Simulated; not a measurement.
# Single-point calculation of C₄H₆O

- system: C₄H₆O, multiplicity 3
- method: UKS CAM-B3LYP-d3bjatm/def2-TZVP

The geometry comes from this level: PBE0-D4/def2-TZVP.

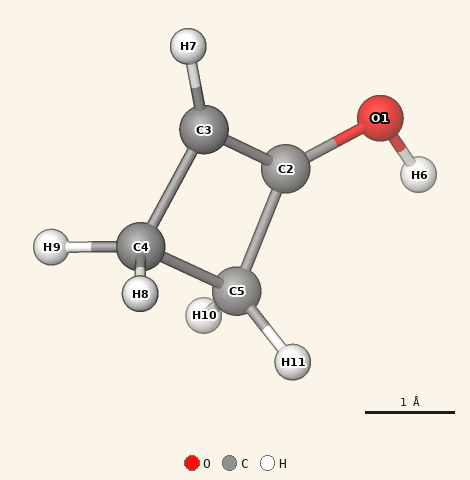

*The structure (ball-and-stick view, seen at a tilt; atoms are numbered from 1 in the order of the input).*

Key numbers:

```json
{"quantity": "outcome", "value": "converged"}
{"quantity": "total energy", "value": "−6286.3769 eV"}
{"quantity": "mean-field energy", "value": "−6286.2293 eV"}
{"quantity": "dispersion energy", "value": "−0.1476 eV"}
{"quantity": "⟨S²⟩", "value": "2.008"}
{"quantity": "SCF solution under orbital rotations", "value": "stable"}
{"quantity": "hardware", "value": "4 threads of Arm Neoverse V2, 23 GiB of memory available, shared host"}
{"quantity": "wall time", "value": "3.4 s (CPU time 13 s)"}
{"quantity": "peak memory", "value": "0.57 GiB"}
```

Input file:
```yaml
crystal:
  periodic: [false, false, false]
  atoms:
    - {symbol: O, position_ang: [1.033792, 1.917041, -0.200621]}
    - {symbol: C, position_ang: [0.514505, 0.694621, 0.001362]}
    - {symbol: C, position_ang: [0.947886, -0.381073, 0.662799]}
    - {symbol: C, position_ang: [-0.285545, -1.178493, 0.307422]}
    - {symbol: C, position_ang: [-0.776931, 0.086344, -0.460279]}
    - {symbol: H, position_ang: [0.423689, 2.433592, -0.733102]}
    - {symbol: H, position_ang: [1.836037, -0.608502, 1.235608]}
    - {symbol: H, position_ang: [-0.126337, -2.050696, -0.332910]}
    - {symbol: H, position_ang: [-0.929199, -1.466685, 1.143336]}
    - {symbol: H, position_ang: [-1.688758, 0.541146, -0.061566]}
    - {symbol: H, position_ang: [-0.883738, -0.044394, -1.541349]}
basis:
  gaussian: {orbitals: def2-TZVP}
magnetization: {spin_polarized: true, initial_magnetization: 2}
hamiltonian: {xc: {name: CAM-B3LYP}, dispersion: d3bjatm}
```

Command:
```bash
dft run in.yaml --threads 4 --pin off --events-out ev --progress --plain --max-ram 10444MiB
```

Output:
```
Functional definition: CAM-B3LYP
  name "CAM-B3LYP"
  cite "Yanai, Tew & Handy, Chem. Phys. Lett. 393, 51 (2004) doi:10.1016/j.cplett.2004.06.011"
  cite "Iikura, Tsuneda, Yanai & Hirao, J. Chem. Phys. 115, 3540 (2001) doi:10.1063/1.1383587"
  cite "Becke, Phys. Rev. A 38, 3098 (1988) doi:10.1103/PhysRevA.38.3098"
  cite "Lee, Yang & Parr, Phys. Rev. B 37, 785 (1988) doi:10.1103/PhysRevB.37.785"
  cite "Vosko, Wilk & Nusair, Can. J. Phys. 58, 1200 (1980) doi:10.1139/p80-159"
  parameter alpha = 0.19
  parameter beta = 0.46
  parameter omega = 0.33/bohr
  parameter ac = 0.81
  # Exact exchange under (alpha + beta erf(omega r))/r, Becke's under what is left of 1/r.
  exchange = (1 - alpha - beta)*b88_x + beta*b88_x_sr(omega) + alpha*exact_x + beta*exact_x_lr(omega)
  correlation = (1 - ac)*vwn5_c + ac*lyp_c
1135 factors; their error is unknown
312 factors; integrals over basis functions are off by at most 1.3e-5 eV
mean field evaluation 1: about -6279.0962 eV, gradient 4.0e1 eV
mean field evaluation 2: about -6279.7430 eV, gradient 3.9e1 eV
mean field evaluation 4: about -6286.2453 eV, gradient 1.1e0 eV
mean field evaluation 8: about -6286.2525 eV, gradient 8.9e-2 eV
mean field evaluation 16: about -6286.2292 eV, gradient 4.6e-4 eV
mean field -6286.22918041 eV, -231.0146614210 hartree, gradient 3.7e-5 eV, S^2 2.008178; 0 other end points of the search recorded, 0 dependent functions left out
reference -6286.22931293 eV, -231.0146662910 hartree; 20, 18 occupied and 171, 173 virtual orbitals, 1135 factors
Total energy: -6286.37693129 eV, -231.0200911657 hartree
```
